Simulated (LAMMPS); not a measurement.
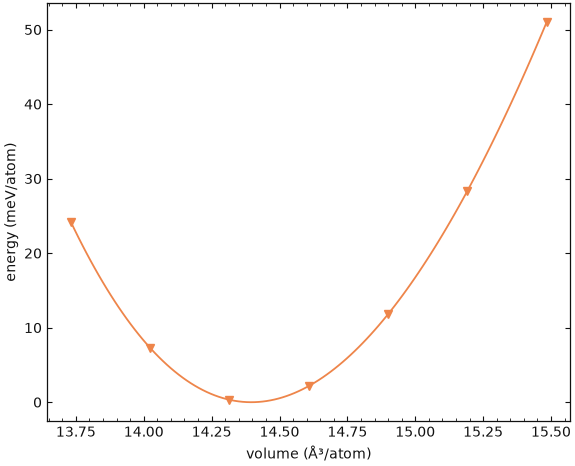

The figure shows the energy against volume.

Computed with LAMMPS 22 Jul 2025 update 4: interatomic potential or force field; energies at scaled volumes of the given cell, shape and fractions fixed unless a setting frees them, counted from the fit's minimum, third-order Birch-Murnaghan fit.

> For which of these solids was it computed?
A. SiMo₃, Pm-3n (No. 223)
B. Cd, R-3m (No. 166)
C. C, Fd-3m (No. 227)

A, SiMo₃: energy from 0.33 meV/atom to 50.96 meV/atom, V0 14.4 Å³/atom, B0 230 GPa. The others give: C, energy from 0.26 meV/atom to 33.34 meV/atom, V0 5.64 Å³/atom, B0 486 GPa; Cd, energy from 1 meV/atom to 258 meV/atom, V0 23.11 Å³/atom, B0 244 GPa.

For Cd, limits of the calculation: the method fails on this cell; shape and atomic fractions are frozen while scaling, which makes layered, chain and framework solids too stiff.

For SiMo₃, limits of the calculation: cross terms by mixing rule.

Timing: 3 timed runs behind this needed 0.09 to 0.11 s of wall time each, on one thread of Arm Neoverse V1 or Arm Neoverse V2. Launch command: `lmp -in in.lammps -log none -nocite`. The hosts were shared with other jobs.
